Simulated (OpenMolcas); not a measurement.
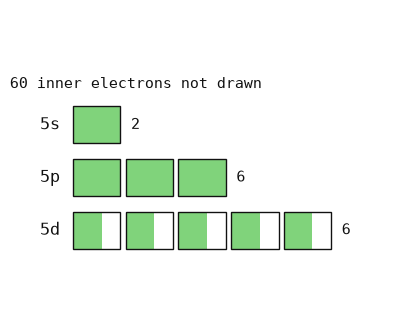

The outer shells of the leading configuration of the lowest level: a box for each of the 2l + 1 orbitals, shaded by the share of the shell that is filled, with the electron count at the right.

Run report: Os²⁺, multiconfigurational calculation (part 1 of 2)

Os²⁺. Computed at this level: state-averaged CASSCF, active space 6 electrons in the shell 5d, basis ANO-R0, X2C scalar Hamiltonian, spin-orbit coupling by RASSI with atomic mean-field integrals (OpenMolcas).

Results in brief:

| quantity | value |
| --- | --- |
| outcome | converged |
| lowest level | 5d⁶ ⁵D₄ |
| first excited level | 5d⁶ ⁵D₃, 4,360 cm⁻¹ |
| energy of the lowest spin-free term | −17249.35258 hartree |
| energy of the lowest spin-orbit level | −17249.37555 hartree |
| largest spread among components of a term | 0.0 cm⁻¹ |
| hardware | 1 CPU thread, shared host |
| wall time | 13 s |

Remarks:

Without dynamic correlation the splittings between terms come out too large, often by 20 to 50 %. Caveats: only configurations of the active space are included; spin-free states above about 24,000 cm⁻¹ are left out of the spin-orbit step.

Input file:
```
&GATEWAY
Coord
1

Os 0.0 0.0 0.0
Basis=ANO-R0
Group=XYZ
NoMove
AngMom=0.0 0.0 0.0
AMFI
&SEWARD
&RASSCF
FileOrb=start.orb
Symmetry=1
Spin=5
nActEl=6 0 0
Inactive=15 19
Ras2=5 0
CIRoot=5 5 1
SDav=5
CIMx=300
Iter=120 100
PrWF=0.3
OrbListing=Nothing
MaxOrb=0
Atom
>>> COPY $Project.JobIph JOB001
&RASSCF
FileOrb=start.orb
Symmetry=1
Spin=3
nActEl=6 0 0
Inactive=15 19
Ras2=5 0
CIRoot=45 45 1
SDav=45
CIMx=300
Iter=120 100
PrWF=0.3
OrbListing=Nothing
MaxOrb=0
Atom
CIOnly
>>> COPY $Project.JobIph JOB002
&RASSCF
FileOrb=start.orb
Symmetry=1
Spin=1
nActEl=6 0 0
Inactive=15 19
Ras2=5 0
CIRoot=50 50 1
SDav=50
CIMx=300
Iter=120 100
PrWF=0.3
OrbListing=Nothing
MaxOrb=0
Atom
CIOnly
>>> COPY $Project.JobIph JOB003
&RASSI
NrOfJobIphs=3 5 30 22
1 2 3 4 5
1 2 3 4 5 6 7 8 9 10 11 12 13 14 15 16 17 18 19 20 21 22 23 24 25 26 27
28 29 30
1 2 3 4 5 6 7 8 9 10 11 12 13 14 15 16 17 18 19 20 21 22
IphNames
JOB001
JOB002
JOB003
EJob
SpinOrbit
DIPRint=1.0
SOCoupling=1000.0
Subsets=2
MEES
Property=10
'ANGMOM' 1 'ANGMOM' 2 'ANGMOM' 3 'MLTPL  1' 1 'MLTPL  1' 2 'MLTPL  1' 3
'AMFI' 1 'AMFI' 2 'AMFI' 3 'MLTPL  2' 6
SOProperty=3
'ANGMOM' 1 'ANGMOM' 2 'ANGMOM' 3
```

The file start.orb holds starting orbitals from an earlier step. A driver script formed the levels outside the program, from RASSI's spin-orbit matrix and the active-space energies, averaged over the components of each term or state.

Run as:
```bash
OMP_NUM_THREADS=1 MOLCAS_MEM=2252 MOLCAS_PROJECT=a pymolcas a.inp > a.log  # once for each step of the input, in one work folder
```

The program's output (extracts):
```
--- SEWARD ---
Basis set label: OS.ANO-R...6S4P3D1F.

      Electronic valence basis set:
      ------------------
      Associated Effective Charge  76.000000 au
      Associated Actual Charge     76.000000 au
      Nuclear Model: Finite nucleus - Gaussian distribution
        Gaussian exponent, Xi/bohr**(-2):  1.44428E+08

      Shell  nPrim  nBasis  Cartesian Spherical Contaminant
         s      25       6        X
         p      20       4        X
         d      15       3                 X
         f      10       1                 X
                  Relativistic X2C integrals
                  Atomic mean-field integrals
--- RASSCF ---
Wave function specifications:
      -----------------------------

      Number of closed shell electrons          68
      Number of electrons in active shells       6
      Max number of holes in RAS1 space          0
      Max nr of electrons in RAS3 space          0
      Number of inactive orbitals               34
      Number of active orbitals                  5
      Number of secondary orbitals               1
      Spin quantum number                      2.0
      State symmetry                             1
Orbital specifications:
      -----------------------

      Symmetry species                           1   2
                                                ag  au
      Frozen orbitals                            0   0
      Inactive orbitals                         15  19
      Active orbitals                            5   0
      RAS1 orbitals                              0   0
      RAS2 orbitals                              5   0
      RAS3 orbitals                              0   0
      Secondary orbitals                         1   0
      Deleted orbitals                           0   0
      Number of basis functions                 21  19
      Number of CSFs                             5
      Number of root(s) required                 5
      Iter CI   SX   CI       RASSCF       Energy    max ROT     max BLB   max BLB  Level Ln srch  Step   QN
          iter iter root      energy       change     param      element    value   shift minimum  type update
 Nr of preliminary CI iterations:   1
      Total energies have been shifted. Add               -17000.00 au
        1   1    5    0  -249.35244790    0.00E+00  -3.65E-03   15  21 1  3.01E-02*  0.00   0.00    SX    NO
        2   1    3    0  -249.35258118   -1.33E-04* -2.87E-04   15  21 1  2.37E-03*  0.00   0.00    SX    NO
        3   1    3    0  -249.35258192   -7.36E-07* -2.35E-05   15  21 1  1.94E-04*  0.00   0.00    SX    NO
        4   1    2    0  -249.35258192   -4.98E-09  -1.93E-06    1  21 1 -1.83E-05   0.00   0.00    SX    NO
      Convergence after  4 iterations
        5   1    2    0  -249.35258192   -7.28E-12  -1.93E-06    2  21 1 -6.98E-06   0.00   0.00    SX    NO
      Natural orbitals and occupation numbers for root  1
      sym 1:   1.000000   1.000000   1.000000   2.000000   1.000000
      Natural orbitals and occupation numbers for root  2
      sym 1:   1.000000   1.000000   2.000000   1.000000   1.000000
      Natural orbitals and occupation numbers for root  3
      sym 1:   2.000000   1.000000   1.000000   1.000000   1.000000
::    RASSCF root number  1 Total energy: -17249.35258192
::    RASSCF root number  2 Total energy: -17249.35258192
::    RASSCF root number  3 Total energy: -17249.35258192
::    RASSCF root number  4 Total energy: -17249.35258192
::    RASSCF root number  5 Total energy: -17249.35258192
--- RASSCF ---
Wave function specifications:
      -----------------------------

      Number of closed shell electrons          68
      Number of electrons in active shells       6
      Max number of holes in RAS1 space          0
      Max nr of electrons in RAS3 space          0
      Number of inactive orbitals               34
      Number of active orbitals                  5
      Number of secondary orbitals               1
      Spin quantum number                      1.0
      State symmetry                             1
Orbital specifications:
      -----------------------

      Symmetry species                           1   2
                                                ag  au
      Frozen orbitals                            0   0
      Inactive orbitals                         15  19
      Active orbitals                            5   0
      RAS1 orbitals                              0   0
      RAS2 orbitals                              5   0
      RAS3 orbitals                              0   0
      Secondary orbitals                         1   0
      Deleted orbitals                           0   0
      Number of basis functions                 21  19
      Number of CSFs                            45
      Number of root(s) required                45
      Iter CI   SX   CI       RASSCF       Energy    max ROT     max BLB   max BLB  Level Ln srch  Step   QN
          iter iter root      energy       change     param      element    value   shift minimum  type update
 Nr of preliminary CI iterations:   1
        1   1    0    0-17249.24861635    0.00E+00   0.00E+00   14  16 1 -3.66E-03*  0.00   0.00    SX    NO
      Natural orbitals and occupation numbers for root  1
      sym 1:   1.565361   0.967058   0.990488   1.288314   1.188780
      Natural orbitals and occupation numbers for root  2
      sym 1:   0.908921   1.360656   1.033742   1.151665   1.545016
      Natural orbitals and occupation numbers for root  3
      sym 1:   0.910074   1.528219   1.384561   0.981850   1.195296
::    RASSCF root number  1 Total energy: -17249.28402686
::    RASSCF root number  2 Total energy: -17249.28402686
::    RASSCF root number  3 Total energy: -17249.28402686
::    RASSCF root number  4 Total energy: -17249.28402686
::    RASSCF root number  5 Total energy: -17249.28402686
::    RASSCF root number  6 Total energy: -17249.28402686
::    RASSCF root number  7 Total energy: -17249.28402686
::    RASSCF root number  8 Total energy: -17249.28402686
::    RASSCF root number  9 Total energy: -17249.28402686
::    RASSCF root number 10 Total energy: -17249.28402686
::    RASSCF root number 11 Total energy: -17249.28402686
::    RASSCF root number 12 Total energy: -17249.27542563
::    RASSCF root number 13 Total energy: -17249.27542563
::    RASSCF root number 14 Total energy: -17249.27542563
::    RASSCF root number 15 Total energy: -17249.27374360
::    RASSCF root number 16 Total energy: -17249.27374360
::    RASSCF root number 17 Total energy: -17249.27374360
::    RASSCF root number 18 Total energy: -17249.27374360
::    RASSCF root number 19 Total energy: -17249.27374360
::    RASSCF root number 20 Total energy: -17249.27374360
::    RASSCF root number 21 Total energy: -17249.27374360
::    RASSCF root number 22 Total energy: -17249.26689496
::    RASSCF root number 23 Total energy: -17249.26689496
::    RASSCF root number 24 Total energy: -17249.26689496
::    RASSCF root number 25 Total energy: -17249.26689496
::    RASSCF root number 26 Total energy: -17249.26689496
::    RASSCF root number 27 Total energy: -17249.26689496
::    RASSCF root number 28 Total energy: -17249.26689496
::    RASSCF root number 29 Total energy: -17249.26689496
::    RASSCF root number 30 Total energy: -17249.26689496
--- RASSCF ---
Wave function specifications:
      -----------------------------

      Number of closed shell electrons          68
      Number of electrons in active shells       6
      Max number of holes in RAS1 space          0
      Max nr of electrons in RAS3 space          0
      Number of inactive orbitals               34
      Number of active orbitals                  5
      Number of secondary orbitals               1
      Spin quantum number                      0.0
      State symmetry                             1
Orbital specifications:
      -----------------------

      Symmetry species                           1   2
                                                ag  au
      Frozen orbitals                            0   0
      Inactive orbitals                         15  19
      Active orbitals                            5   0
      RAS1 orbitals                              0   0
      RAS2 orbitals                              5   0
      RAS3 orbitals                              0   0
      Secondary orbitals                         1   0
      Deleted orbitals                           0   0
      Number of basis functions                 21  19
      Number of CSFs                            50
      Number of root(s) required                50
      Iter CI   SX   CI       RASSCF       Energy    max ROT     max BLB   max BLB  Level Ln srch  Step   QN
          iter iter root      energy       change     param      element    value   shift minimum  type update
 Nr of preliminary CI iterations:   1
        1   1    0    0-17249.19663356    0.00E+00   0.00E+00   14  16 1 -5.49E-03*  0.00   0.00    SX    NO
      Natural orbitals and occupation numbers for root  1
      sym 1:   1.614516   0.811971   1.068122   1.082694   1.422697
      Natural orbitals and occupation numbers for root  2
      sym 1:   1.463691   1.632489   0.857410   0.956674   1.089736
      Natural orbitals and occupation numbers for root  3
      sym 1:   1.750184   1.162515   1.300070   0.868714   0.918516
::    RASSCF root number  1 Total energy: -17249.24974933
::    RASSCF root number  2 Total energy: -17249.24974933
::    RASSCF root number  3 Total energy: -17249.24974933
::    RASSCF root number  4 Total energy: -17249.24974933
::    RASSCF root number  5 Total energy: -17249.24974933
::    RASSCF root number  6 Total energy: -17249.24974933
::    RASSCF root number  7 Total energy: -17249.24974933
::    RASSCF root number  8 Total energy: -17249.24974933
::    RASSCF root number  9 Total energy: -17249.24974933
::    RASSCF root number 10 Total energy: -17249.24974933
::    RASSCF root number 11 Total energy: -17249.24974933
::    RASSCF root number 12 Total energy: -17249.24974933
::    RASSCF root number 13 Total energy: -17249.24974933
::    RASSCF root number 14 Total energy: -17249.24349790
::    RASSCF root number 15 Total energy: -17249.24349790
::    RASSCF root number 16 Total energy: -17249.24349790
::    RASSCF root number 17 Total energy: -17249.24349790
::    RASSCF root number 18 Total energy: -17249.24349790
::    RASSCF root number 19 Total energy: -17249.24349790
::    RASSCF root number 20 Total energy: -17249.24349790
::    RASSCF root number 21 Total energy: -17249.24349790
::    RASSCF root number 22 Total energy: -17249.24349790
::    RASSCF root number 23 Total energy: -17249.22575336
::    RASSCF root number 24 Total energy: -17249.21816954
::    RASSCF root number 25 Total energy: -17249.21816954
::    RASSCF root number 26 Total energy: -17249.21816954
::    RASSCF root number 27 Total energy: -17249.21816954
::    RASSCF root number 28 Total energy: -17249.21816954
::    RASSCF root number 29 Total energy: -17249.19835362
::    RASSCF root number 30 Total energy: -17249.19835362
```

(Continued in part 2.)
